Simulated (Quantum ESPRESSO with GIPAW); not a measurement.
**Solid-state NMR of BaTiO3 by GIPAW**

Aim: the magnetic shielding of every site in BaTiO3.

Main program and level: Quantum ESPRESSO with GIPAW 8.0dev (patched build); DFT, PBE, plane-wave PAW (pslibrary 1.0.0 recipes), scalar-relativistic, GIPAW; a patched development version of the program.

### Step 1. Starting point

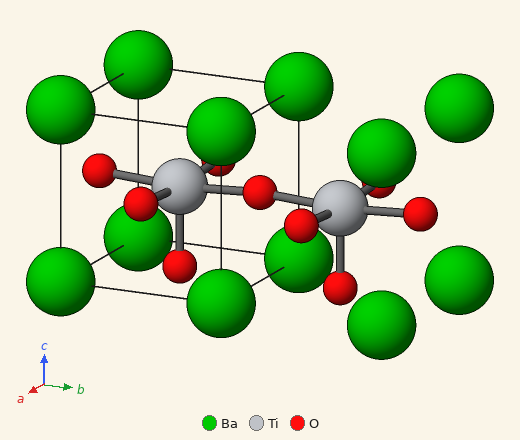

Start, viewed from a free direction; barium green, titanium light grey, oxygen red. 1×2×1 cells are drawn. Some periodic images of atoms are drawn too.

The cell is an entry of the Crystallography Open Database; it need not be the form that is stable at ambient conditions.

This structure had its atoms relaxed beforehand (DFT, PBE, plane-wave PAW (pslibrary 1.0.0 recipes), Quantum ESPRESSO with GIPAW), starting from the database entry, since shieldings follow bond lengths closely.

### Step 2. The SCF step

First the ground state. The response equations take the occupied wavefunctions as exact, so conv_thr is set much tighter than for an energy. No empty states are asked for: the response is solved without them. The mesh has a spacing of 0.23 Å⁻¹ at most. The PAW files were made with ld1.x from the pslibrary 1.0.0 recipes, with GIPAW reconstruction switched on.

scf.in reads:

```
&control
  calculation = 'scf'
  prefix = 'x'
  outdir = './tmp/'
  pseudo_dir = './'
/
&system
  ibrav = 0
  nat = 5
  ntyp = 3
  ecutwfc = 60
  ecutrho = 580
  nbnd = 20
/
&electrons
  conv_thr = 1.0d-10
  mixing_beta = 0.7
  electron_maxstep = 100
/
ATOMIC_SPECIES
  Ba 137.327 Ba.pbe-spn-kjpaw_psl.1.0.0-gipaw.UPF
  Ti 47.867 Ti.pbe-spn-kjpaw_psl.1.0.0-gipaw.UPF
  O 15.999 O.pbe-n-kjpaw_psl.1.0.0-gipaw.UPF
CELL_PARAMETERS angstrom
  3.99980000 0.00000000 0.00000000
  0.00000000 3.99980000 0.00000000
  0.00000000 0.00000000 4.01800000
ATOMIC_POSITIONS crystal
  Ba 0.00000000 0.00000000 0.00104869
  Ti 0.50000000 0.50000000 0.48710379
  O 0.00000000 0.50000000 0.51544426
  O 0.50000000 0.00000000 0.51544426
  O 0.50000000 0.50000000 0.02395901
K_POINTS automatic
  7 7 7 1 1 1
```

Started as:

```bash
> mpirun -np 4 pw.x -nk 4 -in scf.in > scf.out
```

What it wrote:

```text
[...]
as large as its charge; the limit is 4.5
     Functions over the limit replaced by smooth ones with the moment of the charge, as mend_augmentation asks: 4
     This moves results (see INPUT_PW). Waves and levels in the save fit builds from 8.0dev_s219 on
     using ibrav=0 with symmetry is DISCOURAGED, use correct ibrav instead

     bravais-lattice index     =            0
     lattice parameter (alat)  =       7.5585  a.u.
     unit-cell volume          =     433.7935 (a.u.)^3
     number of atoms/cell      =            5
     number of atomic types    =            3
     number of electrons       =        40.00
     number of Kohn-Sham states=           20
     kinetic-energy cutoff     =      60.0000  Ry
     charge density cutoff     =     580.0000  Ry
     scf convergence threshold =      1.0E-10
     mixing beta               =       0.7000
     number of iterations used =            8  plain     mixing
     Exchange-correlation= SLA-PW-PBX-PBC
                           (   1   4   3   4   0   0   0)
[...]
Ba               10.00   137.32700     Ba( 1.00)
     Ti               12.00    47.86700     Ti( 1.00)
     O                 6.00    15.99900     O ( 1.00)

      8 Sym. Ops. (no inversion) found
[...]
number of k points=    40
[...]
Dense  grid:   102107 G-vectors     FFT dimensions: (  60,  60,  60)

     Smooth grid:    27257 G-vectors     FFT dimensions: (  40,  40,  40)

     Check: negative core charge=   -0.000002

     Initial potential from superposition of free atoms

     starting charge      39.9815, renormalised to      40.0000
     Starting wfcs are   27 randomized atomic wfcs

     Self-consistent Calculation

     iteration #  1     ecut=    60.00 Ry     beta= 0.70
     Davidson diagonalization with overlap
     ethr =  1.00E-02,  avg # of iterations =  1.0

     total energy              =    -743.99319023 Ry
     estimated scf accuracy    <       2.39426206 Ry

     iteration #  2     ecut=    60.00 Ry     beta= 0.70
     Davidson diagonalization with overlap
     c_bands:  1 eigenvalues not converged
     ethr =  5.99E-03,  avg # of iterations = 13.4

     total energy              =    -742.07764313 Ry
     estimated scf accuracy    <      24.07089611 Ry

     iteration #  3     ecut=    60.00 Ry     beta= 0.70
     Davidson diagonalization with overlap
     ethr =  5.99E-03,  avg # of iterations =  9.8

     total energy              =    -745.33504570 Ry
     estimated scf accuracy    <       0.60645357 Ry

[...]
c_bands: 2 eigenvalues not converged on the other pools
[...]
total energy              =    -745.56430677 Ry
[...]
iteration # 37     ecut=    60.00 Ry     beta= 0.70
     Davidson diagonalization with overlap
     ethr =  1.27E-12,  avg # of iterations =  2.2

     total energy              =    -745.56430677 Ry
     estimated scf accuracy    <          2.5E-10 Ry

     iteration # 38     ecut=    60.00 Ry     beta= 0.70
     Davidson diagonalization with overlap
     ethr =  6.15E-13,  avg # of iterations =  3.6

     End of self-consistent calculation
     [one-electron energies left out]

!    total energy              =    -745.56430677 Ry
     total all-electron energy =    -18431.120858 Ry
     estimated scf accuracy    <          9.0E-11 Ry

     The total energy is the sum of the following terms:
     one-electron contribution =     -68.61354309 Ry
     hartree contribution      =      60.39380966 Ry
     xc contribution           =     -61.43506183 Ry
     ewald contribution        =    -206.85090668 Ry
     one-center paw contrib.   =    -469.05860483 Ry

     convergence has been achieved in  38 iterations
[...]
JOB DONE.
```

Wall time 75 s (4 MPI ranks of Arm Neoverse V2, shared host); peak memory 0.82 GiB.

It converged in 38 cycles to an estimated accuracy of 9e-11 Ry, on 40 irreducible k-points.

### Step 3. Magnetic response

The job finds the current that a weak uniform field induces (applied as a long wave, q_gipaw) and the field that this current makes at each nucleus. On atoms with p or d valence electrons much of the paramagnetic part arises close to the nucleus, where the PAW partial waves rebuild the true states. pawproj makes the reconstruction use the PAW data sets' own projectors.

nmr.in reads:

```
&inputgipaw
  job = 'nmr'
  prefix = 'x'
  tmp_dir = './tmp/'
  restart_mode = 'from_scratch'
  verbosity = 'low'
  q_gipaw = 0.01
  spline_ps = .true.
  conv_threshold = 1.0d-11
  use_nmr_macroscopic_shape = .false.
  pawproj(1) = .true.
  pawproj(2) = .true.
  pawproj(3) = .true.
/
```

Started as:

```bash
> mpirun -np 4 gipaw.x -in nmr.in > nmr.out
```

What it wrote:

```text
[banner, memory and clock lines left out]
[a note of our patched build left out]

     Parallelizing q-star over 1 images

     IMPORTANT: XC functional enforced from input :
     Exchange-correlation= PBE
                           (   1   4   3   4   0   0   0)
     Any further DFT definition will be discarded
     Please, verify this is what you really want

     In Ba.pbe-spn-kjpaw_psl.1.0.0-gipaw.UPF the largest augmentation function (projectors 4 and 5, L = 2) is 15.9 times
     as large as its charge; the limit is 4.5
     Functions over the limit replaced by smooth ones with the moment of the charge, as in the saved run: 4

     Check: negative core charge=   -0.000002
[...]
projs nearly linearly dependent: l=0  n1,n2= 1, 2  s=  0.99046270
[...]
alpha_pv=    113.0435 eV

     spline_ps is .false., expect some extrapolation errors

     q-space interpolation up to    72.00 Rydberg

     GIPAW job: nmr
     NMR macroscopic correction: no
[...]
Computing the magnetic susceptibility     isolve=0    ethr=  0.1000E-10
     Starting from scratch
     k-point #    1 of    40      pool #  1    cpu time:       1.4
[...]
End of magnetic susceptibility calculation

     f-sum rule (1st term):
           -40.6770          0.0000          0.0000
             0.0000        -40.6770          0.0000
             0.0000          0.0000        -40.6501

     f-sum rule (2nd term):
            -1.0339          0.0000          0.0000
             0.0000         -1.0339          0.0000
             0.0000          0.0000         -1.0555

     f-sum rule (should be   -41.7071):
           -41.7109          0.0000          0.0000
             0.0000        -41.7109          0.0000
             0.0000          0.0000        -41.7056

[... susceptibilities left out ...]
     Contributions to the NMR chemical shifts: -------------------------------

     Macroscopic shape contribution in ppm:                    0.00
             0.0000          0.0000          0.0000
             0.0000          0.0000          0.0000
             0.0000          0.0000          0.0000

     Core contribution in ppm:

     Atom  1  Ba  pos: (  0.000000  0.000000  0.001053)  core sigma:        6129.78
     Atom  2  Ti  pos: (  0.500000  0.500000  0.489320)  core sigma:        1409.38
     Atom  3  O   pos: (  0.000000  0.500000  0.517790)  core sigma:         271.07
     Atom  4  O   pos: (  0.500000  0.000000  0.517790)  core sigma:         271.07
     Atom  5  O   pos: (  0.500000  0.500000  0.024068)  core sigma:         271.07

     Bare contribution in ppm:

     Atom  1  Ba  pos: (  0.000000  0.000000  0.001053)  bare sigma:          98.09
[...]
Atom  2  Ti  pos: (  0.500000  0.500000  0.489320)  bare sigma:        -276.40
[...]
Atom  3  O   pos: (  0.000000  0.500000  0.517790)  bare sigma:        -104.95
[...]
Atom  4  O   pos: (  0.500000  0.000000  0.517790)  bare sigma:        -104.95
[...]
Atom  5  O   pos: (  0.500000  0.500000  0.024068)  bare sigma:        -114.01
[...]
Diamagnetic contribution in ppm:

     Atom  1  Ba  pos: (  0.000000  0.000000  0.001053)  dia sigma:         -38.79
[...]
Atom  2  Ti  pos: (  0.500000  0.500000  0.489320)  dia sigma:          13.36
[...]
Atom  3  O   pos: (  0.000000  0.500000  0.517790)  dia sigma:          17.22
[...]
Atom  4  O   pos: (  0.500000  0.000000  0.517790)  dia sigma:          17.22
[...]
Atom  5  O   pos: (  0.500000  0.500000  0.024068)  dia sigma:          17.20
[...]
Paramagnetic contribution in ppm:

     Atom  1  Ba  pos: (  0.000000  0.000000  0.001053)  para sigma:       -3756.60
[...]
Atom  2  Ti  pos: (  0.500000  0.500000  0.489320)  para sigma:        -721.06
[...]
Atom  3  O   pos: (  0.000000  0.500000  0.517790)  para sigma:        -272.47
[...]
Atom  4  O   pos: (  0.500000  0.000000  0.517790)  para sigma:        -272.47
[...]
Atom  5  O   pos: (  0.500000  0.500000  0.024068)  para sigma:        -291.43
[...]
Paramagnetic US occ-occ contribution in ppm:

     Atom  1  Ba  pos: (  0.000000  0.000000  0.001053)  para_oo sigma:          -5.27
[...]
Atom  2  Ti  pos: (  0.500000  0.500000  0.489320)  para_oo sigma:          -6.53
[...]
Atom  3  O   pos: (  0.000000  0.500000  0.517790)  para_oo sigma:           2.52
[...]
Atom  4  O   pos: (  0.500000  0.000000  0.517790)  para_oo sigma:           2.52
[...]
Atom  5  O   pos: (  0.500000  0.500000  0.024068)  para_oo sigma:           2.37
[...]
Paramagnetic US L_R Q_R contribution in ppm:

     Atom  1  Ba  pos: (  0.000000  0.000000  0.001053)  para_lq sigma:        2411.58
[...]
Atom  2  Ti  pos: (  0.500000  0.500000  0.489320)  para_lq sigma:        -797.25
[...]
Atom  3  O   pos: (  0.000000  0.500000  0.517790)  para_lq sigma:        -249.62
[...]
Atom  4  O   pos: (  0.500000  0.000000  0.517790)  para_lq sigma:        -249.62
[...]
Atom  5  O   pos: (  0.500000  0.500000  0.024068)  para_lq sigma:        -251.78
[...]
Total NMR chemical shifts in ppm: ---------------------------------------
     (adopting the Simpson convention for anisotropy and asymmetry)-----------

     Atom  1  Ba  pos: (  0.000000  0.000000  0.001053)  Total sigma:        4838.80
          4832.6858         -0.0000         -0.0000
             0.0000       4832.6858          0.0000
             0.0000          0.0000       4851.0161

     Ba      1    anisotropy:     18.33    eta:    0.0000
[...]
Atom  2  Ti  pos: (  0.500000  0.500000  0.489320)  Total sigma:        -378.50
          -395.7676          0.0000         -0.0000
            -0.0000       -395.7676         -0.0000
            -0.0000         -0.0000       -343.9527

     Ti      2    anisotropy:     51.81    eta:    0.0000
[...]
Atom  3  O   pos: (  0.000000  0.500000  0.517790)  Total sigma:        -336.22
           -31.0828          0.0000         -0.0000
            -0.0000       -458.2770         -0.0000
             0.0000          0.0000       -519.3104

     O       3    anisotropy:    457.71    eta:    0.2000
[...]
Atom  4  O   pos: (  0.500000  0.000000  0.517790)  Total sigma:        -336.22
[... its tensor is left out ...]
     Atom  5  O   pos: (  0.500000  0.500000  0.024068)  Total sigma:        -366.57
          -548.7934          0.0000         -0.0000
            -0.0000       -548.7934         -0.0000
            -0.0000         -0.0000         -2.1160

     O       5    anisotropy:    546.68    eta:    0.0000
[...]
```

The job ended after 7.2 min (4 MPI ranks; peak memory 0.56 GiB; 29 min of CPU time).

The f-sum rule is met to 0.0038 of 41.7 (0.009 %). Converged shieldings require that this miss be small, but a small miss does not prove them. This build smooths some augmentation functions of the files as it reads them, which, it says, moves results; by how much was not measured here.

From the symmetric part of each tensor, with principal values σ11 ≤ σ22 ≤ σ33: σ_iso is their mean, the span is σ33 − σ11 and the skew 3(σ_iso − σ22)/span. (gipaw.x prints an anisotropy in another convention.)

```csv
site,atom no.,atoms in cell,σ_iso (ppm),span (ppm),skew
Ba,1,1,4839,18,1.00
Ti,2,1,-378,52,1.00
O(1),3,2,-336.2,488.2,0.75
O(2),5,1,-366.6,546.7,1.00
```

The macroscopic shape term is switched off. For a spherical sample the valence susceptibility of this run would add about 4 ppm to every site, a rough estimate, since the susceptibility converges slowly and lacks part of the PAW terms. Differences within the crystal don't depend on it, but shieldings of different compounds can't be compared to better than a few ppm without it.

An axis of order three or more runs through Ba, Ti and O(2), so two principal values coincide and the skew is ±1. In this run the largest span is that of O(2) (site symmetry 4mm), with principal values -548.8, -548.8 and -2.1 ppm.

17O, 47Ti and 137Ba also have a quadrupolar coupling here. It is not given: on PAW files the efg job of this gipaw.x leaves out the augmentation charge of neighbouring atoms and can miss by tens of per cent.

### Step 4. From shieldings to shifts

Covalently bonded atoms count as neighbours within 1.18 times the sum of their radii. Otherwise a cation's neighbours lie within 1.2 times its shortest bond (1.3 for large cations, each anion's radius taken off where they differ), and an anion's are the cations that count it.

```csv
site,atom no.,atoms in cell,surroundings,bonds (Å),σ_iso (ppm)
Ba,1,1,BaO12,2.79 to 2.88,4839
Ti,2,1,TiO6,1.86 to 2.16,-378
O(1),3,2,bound to Ti2Ba4,2.00 to 2.88,-336.2
O(2),5,1,bound to Ti2Ba4,1.86 to 2.83,-366.6
```

The 2 O sites spread over 30.3 ppm in shielding, from O(2) (least shielded) to O(1).

### Step 5. Other settings and structures

Each row names what was changed: another mesh tests the sampling of the zone; another functional shows how far the paramagnetic term hangs on the exchange-correlation form; another cutoff tests the basis.

Changes of σ_iso (ppm) against the run above (PBE, cutoffs 60 and 580 Ry, mesh 7×7×7, 34 min). Times are CPU times of pw.x and gipaw.x together, on 4 MPI ranks of Arm Neoverse V2, shared host; on a shared host they are rough. A run is marked as doubtful where the f-sum miss passes 0.015 electrons, or that much for each three atoms in larger cells (with Tl, Pb, Hg, Bi or Sn a third of that, or a mesh spacing over 0.26 Å⁻¹), or where the susceptibility is unphysically large.

```csv
run,CPU time,f-sum miss,Ba,Ti,O(1),O(2)
mesh 9×9×9,68 min,0.0031,+0.4,+0.9,+0.7,+0.1
LDA,32 min,0.0041,-100.0,-37.3,-25.7,-24.4
cutoffs 40 and 480 Ry (marked),14 min,0.031,+1.1,+20.6,+3.7,+4.4
mesh 5×5×5 (marked),18 min,0.044,-2.2,-10.2,-8.3,-2.6
Wu-Cohen,33 min,0.0039,-56.9,-7.5,-12.4,-11.6
```

The largest move is -100.0 ppm, on Ba, from LDA.

### Step 6. Outcome

```
17O shielding without shape term   : -366.6, -336.2 ppm
47Ti shielding without shape term  : -378 ppm
137Ba shielding without shape term : 4839 ppm
```

What this shows: 17O has 2 sites, in the ratio 1:2: O(2) (bound to Ti2Ba4) at a shielding of -366.6 and O(1) (bound to Ti2Ba4) at a shielding of -336.2 ppm, shape term left out. A shift needs a reference, δ = σ_ref − σ, fixed on measured compounds; for 17O of this kind at this level too few were at hand, or they scattered too widely about a line, so none is given. Going to mesh 9×9×9 changes no isotropic shielding by more than 0.88 ppm, so the main run is converged in that respect. A higher cutoff was not carried through on these files. The largest change with the functional is 100.0 ppm in absolute shielding; part of that drops out once each functional has its own reference line. Spin-orbit coupling is missing, which matters for Ba. The scalar-relativistic files are used with non-relativistic response operators, which weighs most on the heavy atoms' own shieldings. This build of gipaw.x prints that it is not audited and that its numbers are no references by themselves. It also reports spline_ps as false although the input sets it; why was not traced. pw.x warned of eigenvalues not converged in some cycles of 4 ground-state runs, which then met the threshold.

[Banner, clock, file and message-heading lines were taken out of the pw.x and gipaw.x logs.]

[Logs are printed without paths, hosts, clocks, repeated set-up lines and the standing remarks that a program may print on its own settings, such as how far it seeks lower states.]

[Hosts, paths, dates, database ids (printed as entryN), source tags and the programs' standing remarks are cut or masked in the printed files.]

[Where no reference line passes its bar on scatter, no shift is given, so a measured shift of this compound may stand uncompared.]
